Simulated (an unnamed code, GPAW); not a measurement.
# Ga2SO (model structure) sheet: optical absorption, part 2 of 2

Wanted: the polarisability per area and the absorbance of a Ga2SO (model structure) sheet. The cell was made here by substitution or stacking, whether or not such a phase is known. The cell is first relaxed with the unnamed code.

GPAW 26.7.0; DFT, RPBE, plane-wave PAW (GPAW data sets), scalar-relativistic, RPA, optical limit.

So far: Set-up; Relaxation.

### Step 3. Ground state

First the ground state: is it a metal or has it a gap?

This step: DFT, RPBE, plane-wave PAW (GPAW data sets), scalar-relativistic, ground state (GPAW 26.7.0).

The cell differs from the one that the last finished run ended in (c 32.229 → 20.567 Å).

gs.py

```python
from ase import Atoms
from ase.dft.bandgap import bandgap
from gpaw import GPAW, PW, FermiDirac

atoms = Atoms(['Ga', 'Ga', 'S', 'O'],
              cell=[[3.414563072122, -0.000000002972, 0.000000000000],
                    [1.707281538635, 2.957098361795, 0.000000000000],
                    [0.000000000000, 0.000000000000, 20.567396310000]],
              scaled_positions=[[0.666666666667, 0.666666666667, 0.576290525600],
                                [0.666666666667, 0.666666666667, 0.454360943700],
                                [0.333333333333, 0.333333333333, 0.396142378800],
                                [1.000000000000, 1.000000000000, 0.603857621200]],
              pbc=[True, True, False])
atoms.calc = GPAW(mode=PW(450), xc='RPBE', kpts={'size': (8, 8, 1), 'gamma': True},
                  occupations=FermiDirac(0.05), maxiter=150, txt='gs.txt')
print('energy (eV)', atoms.get_potential_energy())
print('Fermi level (eV)', atoms.calc.get_fermi_level())
print('valence electrons', atoms.calc.get_number_of_electrons())
print('gap (eV)', bandgap(atoms.calc, output=None)[0])
print('direct gap (eV)', bandgap(atoms.calc, direct=True, output=None)[0])
atoms.calc.write('gs.gpw')
```

Started as:

```
> OMP_NUM_THREADS=1 python gs.py
```

Numbers of over 12 decimals in the logs are rounded to 6 here.

What it wrote:

```text
__  _  _
 | _ |_)|_||  |
 |__||  | ||/\| - 26.7.0

Versions:
  Python: 3.12.14
  ASE:    3.29.0
  Numpy:  2.5.5
  Scipy:  1.18.1
  Libxc:  7.0.0

Input parameters:
  mode=PW(ecut=450.000000),
  kpts=MonkhorstPack(size=(8, 8, 1), gamma=True),
  maxiter=150,
  occupations=Occupations(name='fermi-dirac', width=0.05, fixmagmom=False),
  xc=XC(name='RPBE')

Diagonalizing LCAO Hamiltonian
Converting LCAO to pw mode

                 O
            Ga

            Ga

       S

Atoms  # Å, Bohr magnetons
|   | symbol |        x |        y |         z |    initial magnetic moments |
| 0 |     Ga | 3.414563 | 1.971399 | 11.852796 | ( 0.0000,  0.0000,  0.0000) |
| 1 |     Ga | 3.414563 | 1.971399 |  9.345022 | ( 0.0000,  0.0000,  0.0000) |
| 2 |      S | 1.707282 | 0.985699 |  8.147617 | ( 0.0000,  0.0000,  0.0000) |
| 3 |      O | 5.121845 | 2.957098 | 12.419779 | ( 0.0000,  0.0000,  0.0000) |

Unit cell  # Å
| periodic |        x |         y |         z |   lengths |    angles |
|      yes | 3.414563 | -0.000000 |  0.000000 |  3.414563 | 90.000000 |
|      yes | 1.707282 |  2.957098 |  0.000000 |  3.414563 | 90.000000 |
|       no | 0.000000 |  0.000000 | 20.567396 | 20.567396 | 60.000000 |

Number of symmetries: 6
Symmetry operations  # r_c * U_cc + t_c -> r_c
|   | kind |            matrix            |
| 0 |  E   |  1, 0, 0,  0, 1, 0,  0, 0, 1 |
| 1 |  σ   |  1,-1, 0,  0,-1, 0,  0, 0, 1 |
| 2 |  σ   |  0, 1, 0,  1, 0, 0,  0, 0, 1 |
| 3 |  C3  |  0,-1, 0,  1,-1, 0,  0, 0, 1 |
| 4 |  C3  | -1, 1, 0, -1, 0, 0,  0, 0, 1 |
| 5 |  σ   | -1, 0, 0, -1, 1, 0,  0, 0, 1 |

BZ-sampling:
  Number of BZ points: 64
  Number of IBZ points: 10

  Monkhorst-Pack size: [8, 8, 1]
  Monkhorst-Pack shift: [0.0625, 0.0625, 0.0]

K-points  # in reciprocal-cell coordinates
|   |                                coordinates |     weight |
| 0 | (  0.00000000,   0.00000000,   0.00000000) | 0.01562500 |
| 1 | (  0.12500000,   0.12500000,   0.00000000) | 0.09375000 |
| 2 | (  0.25000000,   0.12500000,   0.00000000) | 0.09375000 |
| 3 | (  0.25000000,   0.25000000,   0.00000000) | 0.09375000 |
| 4 | (  0.37500000,  -0.25000000,   0.00000000) | 0.09375000 |
| 5 | (  0.37500000,   0.25000000,   0.00000000) | 0.18750000 |
| 6 | (  0.37500000,   0.37500000,   0.00000000) | 0.09375000 |
| 7 | (  0.50000000,   0.25000000,   0.00000000) | 0.09375000 |
| 8 | (  0.50000000,   0.37500000,   0.00000000) | 0.18750000 |
| 9 | (  0.50000000,   0.50000000,   0.00000000) | 0.04687500 |

Plane wave coefficients: 4517
Cutoff: 450.000000 eV

Spin-components: 1 (collinear spins)
Bands:           15
Projectors:      20
Spin-degeneracy: 2
Datatype:        complex128

Parallelization:
  kpt:    1
  domain: 1
  band:   1

Density:
  Valence electrons: 18.0
  Components: 1
  Grid points: [ 18  18 105]
  Charge: 0.0  # |e|

Potential:
  Grid points: [ 18  18 105]

species:
  Ga:
    name:    Gallium
    id:
    Z:       31.0
    valence: 3
    core:    28
    charge:  0.0  # [|e|]
    compensation charges:
      type: gauss
      rc: 0.37  # [Å]
      lmax: 2
    cutoffs:
      filter: 2.06  # [Å]
      core: 4.17  # [Å]
    projectors
    | kind |    occ | energy [eV] | rcut [Å] |
    |   4s |  2.000 |      -8.878 |    1.164 |
    |   4p |  1.000 |      -2.543 |    1.164 |
    |    s |        |      18.334 |    1.164 |
    |    p |        |      24.668 |    1.164 |
    |    d |        |       0.000 |    1.164 |

    Using partial waves for Ga as LCAO basis

  S:
    name:    Sulfur
    id:
    Z:       16.0
    valence: 6
    core:    10
    charge:  0.0  # [|e|]
    compensation charges:
      type: gauss
      rc: 0.24  # [Å]
      lmax: 2
    cutoffs:
      filter: 1.77  # [Å]
      core: 1.66  # [Å]
    projectors
    | kind |    occ | energy [eV] | rcut [Å] |
    |   3s |  2.000 |     -17.247 |    0.974 |
    |   3p |  4.000 |      -6.991 |    0.979 |
    |    s |        |       9.964 |    0.974 |
    |    p |        |      20.220 |    0.979 |
    |    d |        |       0.000 |    0.900 |

    Using partial waves for S as LCAO basis

  O:
    name:    Oxygen
    id:
    Z:       8.0
    valence: 6
    core:    2
    charge:  0.0  # [|e|]
    compensation charges:
      type: gauss
      rc: 0.21  # [Å]
      lmax: 2
    cutoffs:
      filter: 1.17  # [Å]
      core: 0.83  # [Å]
    projectors
    | kind |    occ | energy [eV] | rcut [Å] |
    |   2s |  2.000 |     -24.041 |    0.688 |
    |   2p |  4.000 |      -8.984 |    0.598 |
    |    s |        |       3.170 |    0.688 |
    |    p |        |      18.228 |    0.598 |
    |    d |        |       0.000 |    0.619 |

    Using partial waves for O as LCAO basis

Reference energy: -118685.598251  # eV

eigensolver:
  PPCG
  Converge bands: occupied
  niter=2

density mixing:
  MSR1-Mixer
  Pratt-step length: 0.05
  Maximum mixing coefficient: 0.75
  Old densities: 10
  SVD Regularization: 0.005
  Good broyden scale: 1.0
  Trust region scale: 1.0
  Backstep threshold: 4.0
  History deletion threshold: 6.0
  Fourier metric: weight=20.0, sigma=0.015

occupation numbers:
  Fermi-Dirac:
    width: 0.0500  # eV

poisson solver:
  ecut: 3600.000000  # eV

xc functional:
  name: RPBE with 2 nearest neighbor stencil

convergence criteria:
- Maximum [total energy] change in last 3 cyles: 0.0005 eV / valence electron
- Maximum integral of absolute [dens]ity change: 0.0001 electrons / valence electron
- Maximum integral of absolute [eigenst]ate change: 4e-08 eV^2 / valence electron
maximum number of iterations: 150

SCF iterations
|iter     |      energy | eigst |  dens |
|iter:   1||  -18.173089 | -0.21 |       |
|iter:   2||  -17.710716 | -1.71 | -0.77 |
|iter:   3||  -16.633200 | -1.03 | -0.83 |
|iter:   4||  -16.621471 | -2.55 | -1.24 |
|iter:   5||  -16.657446 | -2.58 | -1.50 |
|iter:   6||  -16.620402 | -2.95 | -1.77 |
|iter:   7||  -16.620544 | -4.25 | -2.39 |
|iter:   8||  -16.620593c| -5.05 | -2.77 |
|iter:   9||  -16.620606c| -6.08 | -3.25 |
|iter:  10||  -16.620607c| -7.15 | -3.89 |
|iter:  11||  -16.620607c| -8.01c| -4.38c|

Converged in 11 steps
Energy contributions relative to reference atoms: (reference = -118685.598251)

Energy contributions:
  Kinetic:          28.528983
  Coulomb:         -24.828557
  Zero:              0.087379
  External:          0.000000
  Xc:              -20.408412
  Entropy:          -0.000000
  Spinorbit:         0.000000
  ----------------------------
  Free energy:     -16.620607
  Extrapolated:    -16.620607

dipole moment: (-12.337619, -7.123128, 0.021709)  # |e|*Ang

Fermi level: -1.910
Eigenvalues  # (at kpt = [0.000, 0.000, 0.000])
| band index |      eig [eV] | occ [0-2] |
|          0 |       -20.584 |     2.000 |
|          1 |       -16.126 |     2.000 |
|          2 |        -8.702 |     2.000 |
|          3 |        -5.838 |     2.000 |
|          4 |        -5.088 |     2.000 |
|          5 |        -5.088 |     2.000 |
|          6 |        -3.512 |     2.000 |
|          7 |        -2.713 |     2.000 |
|          8 |        -2.713 |     2.000 |
|          9 |        -1.195 |     0.000 |
|         10 |         2.078 |     0.000 |
|         11 |         2.942 |     0.000 |
|         12 |         3.153 |     0.000 |
|         13 |         3.762 |     0.000 |
|         14 |         4.173 |     0.000 |

Gap: 1.518 eV
Transition (v -> c):
  (s=0, k=0, n=8, [0.00, 0.00, 0.00]) -> (s=0, k=0, n=9, [0.00, 0.00, 0.00])
No difference between direct/indirect transitions
vacuum-level: 3.454  # V

--- standard output ---
energy (eV) -16.620607
Fermi level (eV) -1.910474
valence electrons 18.0
gap (eV) 1.518131
direct gap (eV) 1.518131
```

Numbers from this step:

| Item | Value |
| --- | --- |
| energy | -16.62 eV |
| Fermi energy | -1.910 eV |
| gap on the k-mesh | 1.518 eV |
| direct gap on the mesh | 1.518 eV |
| electrons | 18 |

There is a gap, 1.52 eV on this mesh (points off the mesh can give less), so no carriers' term is needed.

### Step 4. Bands for the response

The response needs many more empty bands than the density does.

This step: DFT, RPBE, plane-wave PAW (GPAW data sets), scalar-relativistic, bands at fixed density (GPAW 26.7.0).

nscf.py

```python
from ase.dft.bandgap import bandgap
from gpaw import GPAW, FermiDirac

calc = GPAW('gs.gpw').fixed_density(kpts={'size': (24, 24, 1), 'gamma': True}, nbands=55, convergence={'bands': 49},
                                    occupations=FermiDirac(0.001), txt='nscf.txt')
print('gap (eV)', bandgap(calc, output=None)[0])
print('direct gap (eV)', bandgap(calc, direct=True, output=None)[0])
print('top band over the Fermi level (eV)', min(calc.get_eigenvalues(kpt=k)[48] for k in range(len(calc.get_ibz_k_points()))) - calc.get_fermi_level())
calc.write('full.gpw', mode='all')
```

Started as:

```
> OMP_NUM_THREADS=1 python nscf.py
```

What it wrote:

```text
Diagonalizing LCAO Hamiltonian
Converting LCAO to pw mode
convergence criteria:
- Maximum integral of absolute [eigenst]ate change: 4e-08 eV^2 / valence electron
maximum number of iterations: 150

SCF iterations
|iter     |      energy | eigst |  dens |
|iter:   1||             | +3.64 |       |
|iter:   2||             | +2.25 |       |
|iter:   3||             | +1.25 |       |
|iter:   4||             | +0.03 |       |
|iter:   5||             | -1.07 |       |
|iter:   6||             | -1.96 |       |
|iter:   7||             | -2.73 |       |
|iter:   8||             | -3.44 |       |
|iter:   9||             | -4.07 |       |
|iter:  10||             | -4.63 |       |
|iter:  11||             | -5.16 |       |
|iter:  12||             | -5.60 |       |
|iter:  13||             | -5.99 |       |
|iter:  14||             | -6.38 |       |
|iter:  15||             | -6.81 |       |
|iter:  16||             | -7.17 |       |
|iter:  17||             | -7.51c|       |
SCF steps: 17
  __  _  _
 | _ |_)|_||  |
 |__||  | ||/\| - 26.7.0

Versions:
  Python: 3.12.14
  ASE:    3.29.0
  Numpy:  2.5.5
  Scipy:  1.18.1
  Libxc:  7.0.0

Input parameters:
  mode=PW(ecut=450.000000),
  convergence={'bands': 49},
  gpts=array([ 18,  18, 105]),
  kpts=MonkhorstPack(size=(24, 24, 1), gamma=True),
  maxiter=150,
  nbands=55,
  occupations=Occupations(name='fermi-dirac', width=0.001, fixmagmom=False),
  parallel={},
  xc=XC(name='RPBE')

--- standard output ---
gap (eV) 1.518131
direct gap (eV) 1.518131
top band over the Fermi level (eV) 19.319212
```

### Step 5. Dielectric function, RPA

Local fields let the induced charge screen the field inside the cell, which as a rule lowers ε, most along directions where the density is uneven.

This step: DFT, RPBE, plane-wave PAW (GPAW data sets), scalar-relativistic, RPA, optical limit (GPAW 26.7.0).

df.py

```python
from gpaw.response.df import DielectricFunction

df = DielectricFunction('full.gpw', frequencies={'type': 'nonlinear', 'domega0': 0.03, 'omega2': 8},
                        ecut=50,
                        eta=0.05,
                        nbands=49,
                        truncation='2D',
                        txt='df.txt')
for direction in ['x', 'z']:
    df.get_polarizability(xc='RPA', direction=direction, filename=f'df_{direction}.csv')
```

Started as:

```
> OMP_NUM_THREADS=1 python df.py
```

What it wrote:

```text
Using integrator: PointIntegrator
NonLinearFrequencyDescriptor(from 0.000 to 40.815 eV, 438 points)
Nonperiodic BCs:  [False False  True]
Using integrator: PointIntegrator
NonLinearFrequencyDescriptor(from 0.000 to 40.815 eV, 438 points)
Nonperiodic BCs:  [False False  True]

Calculating chi0 body with:
    Ground state adapter containing:
    Number of spins: 1
    Number of kpoints: 576
    Number of irreducible kpoints: 61
    Number of completely occupied states: 9
    Number of partially occupied states: 9

    Linear response parametrization:
    q_c: [0.0, 0.0, 0.0]
    Number of frequency points: 438
    Planewave cutoff: 50.0
    Number of bands: 49
    Number of planewaves: 137
    Broadening (eta): 0.05

Integrating chi0 body.

Symmetries of q_c:
    Direct symmetries (Uq -> q): 6
    Indirect symmetries (TUq -> q): 6
In total 12 allowed symmetries.

61 groups of equivalent kpoints. 89.409722% reduction.

Integral kind: spectral function

Calculating chi0 optical extensions with:
    Ground state adapter containing:
    Number of spins: 1
    Number of kpoints: 576
    Number of irreducible kpoints: 61
    Number of completely occupied states: 9
    Number of partially occupied states: 9

    Linear response parametrization:
    Number of frequency points: 438
    Planewave cutoff: 50.0
    Number of bands: 49
    Number of planewaves: 137
    Broadening (eta): 0.05
Integrating chi0 head and wings.

Symmetries of q_c:
    Direct symmetries (Uq -> q): 6
    Indirect symmetries (TUq -> q): 6
In total 12 allowed symmetries.

61 groups of equivalent kpoints. 89.409722% reduction.

Integral kind: spectral function wings
```

Numbers from this step:

- static polarisability along x: 2.957 Å

Some rows of df_x.csv (energy; Re and Im without local fields; Re and Im with them):

```text
0.000000, 3.325914, -0.000000, 2.956618, -0.000000
0.555532, 3.381097, 0.010369, 3.006567, 0.009415
1.143969, 3.605371, 0.032454, 3.213195, 0.030425
1.768324, 3.855330, 0.485042, 3.422785, 0.506993
2.431988, 4.279590, 1.319345, 3.712663, 1.270941
3.138794, 4.860826, 2.067510, 4.024039, 1.635147
3.893091, 4.702500, 2.520855, 4.193242, 2.117837
4.699832, 3.797424, 2.509023, 3.136928, 2.292216
5.564682, 2.122088, 6.721921, 2.128045, 5.819854
6.494155, -1.071685, 4.619800, -0.776617, 3.937898
7.495775, -2.261578, 4.093029, -1.268750, 3.830361
8.578281, -1.730605, 1.811539, -1.507376, 1.758740
9.751884, -1.572790, 1.659839, -1.096632, 1.434701
11.028587, -1.208963, 1.026742, -0.914930, 1.025352
12.422601, -1.083874, 0.732860, -0.865618, 0.760468
13.950874, -0.909727, 0.463213, -0.801549, 0.525789
15.633783, -0.769288, 0.285599, -0.676597, 0.348777
17.496047, -0.607011, 0.191083, -0.557922, 0.252512
```

The absorbance of the free sheet, E ∥ x has structure finer than the step of the table below, so its rows give means over 1 eV, whole bins alone (the curve runs from 0 to 19.2 eV). Peaks (eV: height): 4.3: 11.4, 5.5: 17.4, 6.1: 22.7.

Sum at mesh points, not converged in k; values under the direct gap are tails of Lorentzian lines. Table of absorbance of the free sheet, E ∥ x by photon energy; means over each step:

```
photon energy (eV)  absorbance of the free sheet, E ∥ x (%)
                 1                                   0.0316
                 2                                    0.794
                 3                                     2.78
                 4                                     6.65
                 5                                     9.05
                 6                                     17.3
                 7                                     14.6
                 8                                     11.4
                 9                                     8.46
                10                                     7.62
                11                                     6.60
                12                                     6.54
                13                                     6.12
                14                                     4.43
                15                                     3.95
                16                                     3.38
                17                                     2.95
                18                                     2.66
```

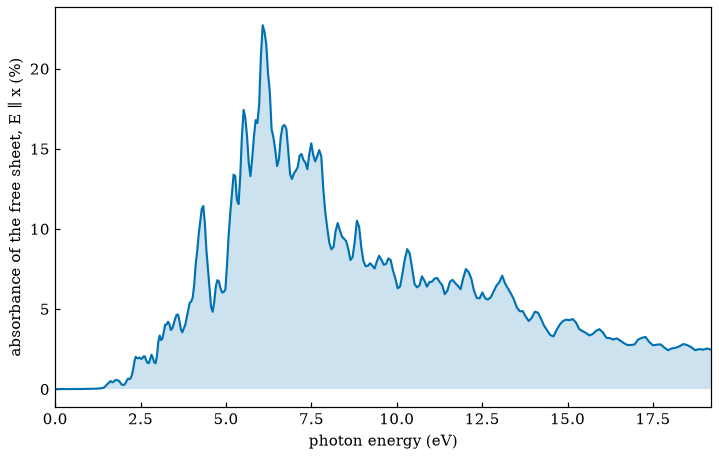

Absorbance of the free sheet, E ∥ x, plotted against photon energy.

The Im polarisability per area has structure finer than the step of the table below, so its rows give means over 1 eV, whole bins alone (the curve runs from 0 to 19.2 eV). Peaks (eV: height): E ∥ x 4.3: 4.70, 5.5: 6.10, 6.1: 7.78; E ∥ z 16.5: 1.14, 18.4: 1.24.

Sum at mesh points, not converged in k; values under the direct gap are tails of Lorentzian lines. Table of Im polarisability per area by photon energy; means over each step:

| photon energy (eV) | E ∥ x (Å) | E ∥ z (Å) |
| --- | --- | --- |
| 1 | 0.0397 | 5.2e-4 |
| 2 | 0.594 | 0.00827 |
| 3 | 1.47 | 0.0448 |
| 4 | 2.78 | 0.0482 |
| 5 | 3.14 | 0.0545 |
| 6 | 5.60 | 0.0970 |
| 7 | 3.87 | 0.0988 |
| 8 | 2.58 | 0.111 |
| 9 | 1.63 | 0.0891 |
| 10 | 1.30 | 0.105 |
| 11 | 1.01 | 0.238 |
| 12 | 0.920 | 0.338 |
| 13 | 0.789 | 0.357 |
| 14 | 0.523 | 0.456 |
| 15 | 0.431 | 0.696 |
| 16 | 0.344 | 0.860 |
| 17 | 0.282 | 0.956 |
| 18 | 0.238 | 0.983 |

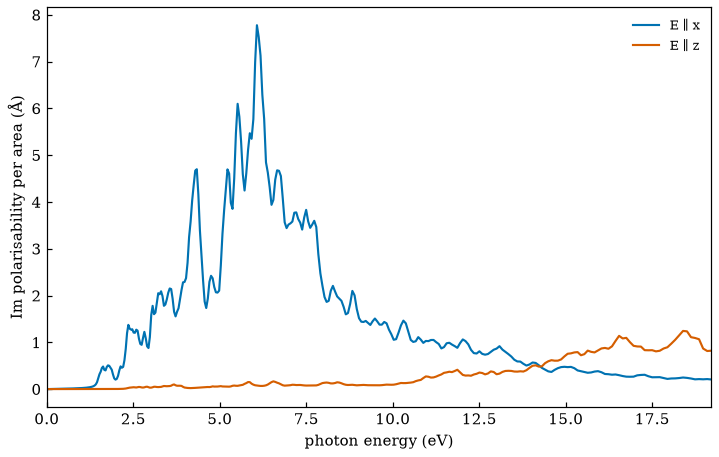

Im polarisability per area against photon energy.

### Step 6. Summary of results

* static polarisability along x: 2.96 Å

What this shows: At this level (RPBE, RPA) the Ga2SO sheet has a static in-plane polarisability of 2.96 Å and absorbs 0.9 % of green light at normal incidence. On the mesh the gap is 1.52 eV and the least direct gap 1.52 eV. Excitons and phonon-assisted transitions are missing; RPBE gaps are as a rule too small, which pulls the onset down and the polarisability up. The curves end at 19 eV, about where the summed bands run out. GPAW gives the polarisability directly, with the Coulomb interaction cut off across the sheet. In this version of GPAW the matrix elements of the optical limit are incomplete, which can lower ε − 1 by up to a tenth where first-row anions or d states rule, and shift it by more in d metals. The sum runs over mesh points 0.09 Å⁻¹ apart with no interpolation, so peaks are partly noise of the mesh and static values carry its error.

[Machine, clock and banner lines and Python warnings are left out of the logs.]

[Logs are printed without paths, hosts, clocks, repeated set-up lines and the standing remarks that a program may print on its own settings, such as how far it seeks lower states.]

[Hosts, paths, dates, database ids (printed as entryN), source tags and the programs' standing remarks are cut or masked in the printed files.]
